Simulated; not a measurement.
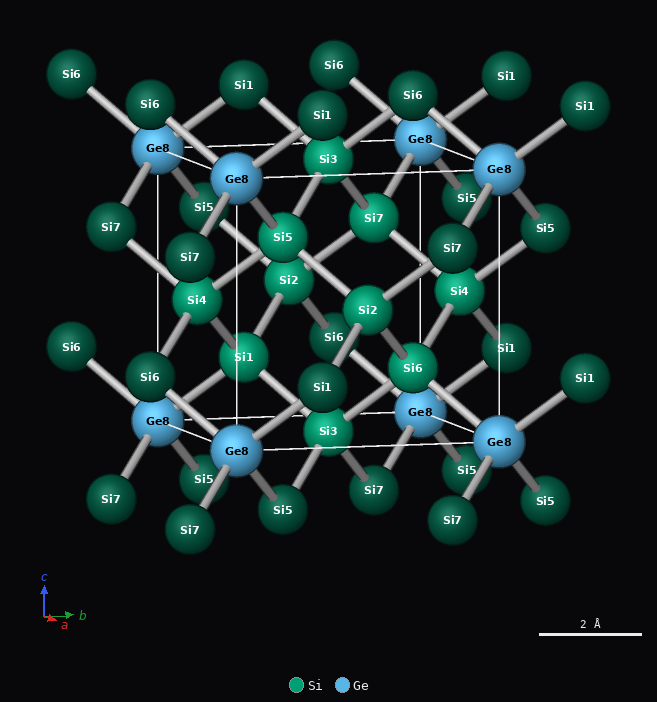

Fig. 1: The structure (ball-and-stick view of the cell of the calculation, seen slightly off an axis; neighbours outside the cell are drawn fainter; atoms are numbered from 1 in the order of the input). An atom can appear more than once, as a periodic image. Near neighbours in the periodic cell (some may lie outside the picture): Si has 1 Ge at 2.37 Å and 3 Si at 2.34 Å; Si has 4 Si at 2.34 Å; Ge has 4 Si at 2.37 Å.

**Single-point calculation of GeSi$_{7}$**

GeSi$_{7}$ (P-43m, 8 atoms in the cell), computed with DFT LDA, scalar-relativistic, plane waves, PAW, no spin polarisation.

The structure derives from a Materials Project entry. It belongs to a series of runs on one base structure; here: states by energy: transport at constant relaxation time. Figures and captions count atoms from 1; the log counts them from 0 in places.

**Log**
```
Engine: dft, x86_64-unknown-linux-gnu
Pseudopotentials: kind: paw
Pseudopotential: Si, paw, valence charge 4, recommended cutoff 420 eV (normal), Si.paw
Pseudopotential: Ge, paw, valence charge 14, recommended cutoff 420 eV (normal), Ge.paw
Functional definition: SPW92
  exchange = slater_x
  correlation = pw_c
Crystal: 8 atoms, lattice volume = 159.654 Å³
Basis set: ecut = 420 eV, 3119 PW (Γ)
Bands: 29, of which v1, the nominal top of the filled ones, is band 21 counted from 1 (20 counted from 0)
Symmetry: 24 space group operations
Space group: P-43m (ITA 215), of the structure as read, at distance tolerance 5.4e-5 Å
k-points: 35 of 512 (time reversal used)
Non-local potential: Si, projectors of the file, l = 0: 2, l = 1: 2, l = 2: 2
Non-local potential: Ge, projectors of the file, l = 0: 2, l = 1: 2, l = 2: 3, l = 3: 1
PAW form: soft (Blöchl's): semilocal exchange-correlation on the pseudo side does not see the compensation charge
PAW frozen core: Si, regenerated for the run's functional, and the local potential with it (the file was generated under x = pbe(κ = 0.804, μ = 0.2195149727645171), c = pbe(β = 0.06672455060314922))
PAW frozen core: Ge, regenerated for the run's functional, and the local potential with it (the file was generated under x = pbe(κ = 0.804, μ = 0.2195149727645171), c = pbe(β = 0.06672455060314922))
PAW one-centre angular grid: Si, 110 points (default); XC on 64 Gauss nodes
PAW one-centre angular grid: Ge, 590 points (default); XC on 64 Gauss nodes
Initial density: read from a saved state, or passed on in memory by an earlier SCF of this step, an earlier step, the calling program or the single point that the run made first
Initial wavefunctions: pseudopotential atomic-orbital guess
Functional: x = slater, c = lda
iter 1 solved again at ethr=1.82e-7 eV; its pass at ethr=3.10e-3 eV (dr2=7.64e-5 eV) is discarded
SCF iter   1: F=—  HF=-8476.230944 eV  |F-HF|=—  |Δ(HF+E_count)|=         —  Δρ=5.47e-7  dr2=3.52e-10  ethr=1.82e-7  ⟨swp⟩=3.2  Hψ=7950  notcnv=0
eigensolver tolerance schedule: the retry pair's looser diagonalisation over-reported the residual by 217393.98 of it (diagonalisation noise at an unbounded share of the residual, at the tolerance the schedule requests for it); recorded, not acted on — ethr = c·dr2/N_el stays at c = 1.0e-1
preconditioner: auto → Resta (q_TF=auto, 2.184 Å⁻¹)  ε∞=5.4  [insulator: Δε(μ)=0.258 eV  Ē_g=7.956 eV  σ=0.020 eV  W_gap=1.00  n_scr=26 (ndim 8)  ℏωp=16.6 eV  f_vac=0.000  D(μ)=0.00/eV (n_scr^D=0)  ε∞_Penn≈5.4]
SCF iter   2: F=-8476.230944 eV  HF=-8476.230944 eV  |F-HF|=1.51e-10  |Δ(HF+E_count)|=   1.21e-7  Δρ=3.08e-7  dr2=1.03e-10  ethr=1.00e-12  ⟨swp⟩=6.6  Hψ=4088  notcnv=0
SCF 1 converged in 2 iterations: F = -8476.230944 eV  dr2 = 1.03e-10
  greatest PAW one-centre occupation: 0.998 electrons in one spin orbital (limit 2), on the Ge atom at site 7 (counted from 0), in its partial waves of l = 2
NSCF: frozen V_eff on 8 k-points
SCF converged after 2 iterations
Free energy (F): -8476.230944 eV
Harris-Foulkes:  -8476.230944 eV  (|F-HF|=1.51e-10)
Internal energy: -8476.230944 eV  (E = F + TS)
E sigma→0 (E₀):  -8476.230944 eV
Fermi energy:    6.686996 eV
--- Per-component energies (eV) ---
  E_band       = -133.564721
  E_kinetic    = 397.575809
  E_local      = -3217.013902  (includes V_loc(G=0)·N_el)
  E_nonlocal   = 612.081388
  E_hartree    = 1404.473694
  E_xc         = -460.060062
  E_vxc        = -396.606829  (∫ρ·V_xc dr)
  E_paw        = -5345.111512  (= ΣΔE_a)
  E_vpaw       = -338.548886  (= ΣTr[D̂ρ^β])
  E_aug_tail   = 0.000379  (compensation charges beyond the density's cutoff)
  E_ewald      = -1870.675379
  E_core_change = 2.498641  (= ΣΔE_core)
  E_smearing   = -0.000000  (= −TS)
  E_closure    = -0.000000  (closes the sum)
  Σ components = -8476.230944   (vs F -8476.230944, Δ=0.00e0)
--- Band table (eV; the first three rows and the last of 35) ---
  k-point 0: bands = ["-17.7250", "-17.7250", "-17.7250", "-17.6977", "-17.6977", "-5.6590", "-1.9802", "-1.3644", "-1.3644", "-1.3460", "-1.3460", "-1.3460", "3.6125", "3.6125", "3.6125", "3.6504", "3.6504", "3.6504", "6.5572", "6.5572", "6.5572", "6.8152", "7.2057", "7.2057", "7.2057", "7.2642", "7.2642", "9.1078", "9.1078"]
  k-point 1: bands = ["-17.7250", "-17.7250", "-17.7250", "-17.6977", "-17.6976", "-5.5906", "-2.4637", "-1.7150", "-1.3431", "-1.3222", "-1.3222", "-0.4092", "3.4330", "3.4353", "3.4353", "3.4435", "3.6958", "3.6958", "6.0952", "6.2925", "6.2925", "6.9508", "7.3243", "7.5629", "7.5629", "7.5803", "7.6170", "8.9337", "9.4670"]
  k-point 2: bands = ["-17.7250", "-17.7250", "-17.7250", "-17.6977", "-17.6976", "-5.3868", "-3.2532", "-1.6924", "-1.2893", "-1.2622", "-1.2622", "0.6524", "3.0394", "3.0440", "3.0440", "3.0677", "3.8833", "3.8833", "5.1366", "5.7344", "5.7344", "7.0368", "7.9377", "8.3528", "8.4747", "8.4747", "8.5084", "8.5458", "10.2794"]
  k-point 34: bands = ["-17.7251", "-17.7251", "-17.7251", "-17.6974", "-17.6974", "-3.6839", "-3.1713", "-3.1713", "-3.1713", "-0.7938", "-0.5107", "-0.5107", "-0.5107", "5.2280", "5.2280", "5.2752", "5.2752", "5.2752", "5.4397", "5.4397", "5.4397", "7.5320", "8.0031", "8.0031", "8.0031", "9.7549", "9.7549", "9.7549", "9.9210"]
```

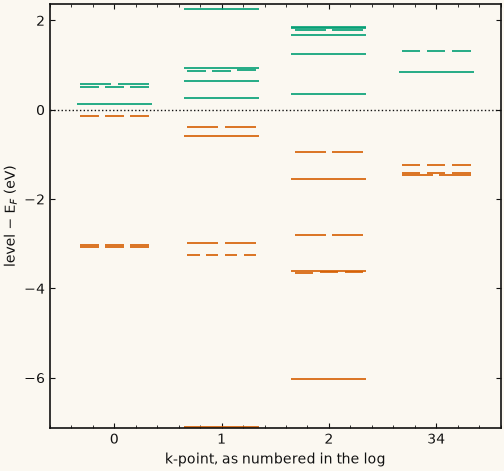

Fig. 2: Kohn–Sham levels near the Fermi level (dotted) at the few k-points that the log prints; levels within 0.02 eV of each other stand side by side. Among these points the highest filled and lowest empty levels are 0.26 eV apart, which is the gap on the mesh.

This output came from the following input.

**Input file**
```yaml
crystal:
  lattice:
    - [5.4249226322, 0.0, 0.0]
    - [0.0, 5.4249226322, 0.0]
    - [0.0, 0.0, 5.4249226322]
  atoms:
    - { symbol: Si, position: [0.2524110154, 0.2524110154, 0.2524110154] }
    - { symbol: Si, position: [0.0, 0.5, 0.5] }
    - { symbol: Si, position: [0.5, 0.5, 0.0] }
    - { symbol: Si, position: [0.5, 0.0, 0.5] }
    - { symbol: Si, position: [0.7475889846, 0.2524110154, 0.7475889846] }
    - { symbol: Si, position: [0.7475889846, 0.7475889846, 0.2524110154] }
    - { symbol: Si, position: [0.2524110154, 0.7475889846, 0.7475889846] }
    - { symbol: Ge, position: [0.0, 0.0, 0.0] }
basis:
  ecutwfc: 420
kpoints:
  mp_grid: { grid: [8, 8, 8] }
hamiltonian:
  xc: lda
scf:
  occupations: { method: gaussian, width: 0.02 }
output:
  eigenvalues: true
  states_by_energy: {}
checkpoint:
  read: start.run
  write: ck
  compress: false
  write_wavefunctions: false
  write_every: 100000
```

Command:
```bash
dft run input.yaml --threads 4 --pin off --max-ram 12288MiB --backend cpu --events-out ev --progress --plain --runs-dir out
```

**Results in brief**

| quantity | value |
| --- | --- |
| outcome | converged |
| space group (tolerance 0.01 Å) | P-43m (215) |
| electrons treated | 42 |
| free energy | −8476.2309 eV |
| Fermi energy | 6.687 eV |
| gap on the k-point mesh | 0.26 eV |
| hardware | 4 threads of Oxide Virtual Turin-like (Zen 5), 32 GiB of memory available, shared host |
| wall time | 45 s (CPU time 2.8 min) |
| peak memory | 1.1 GiB |
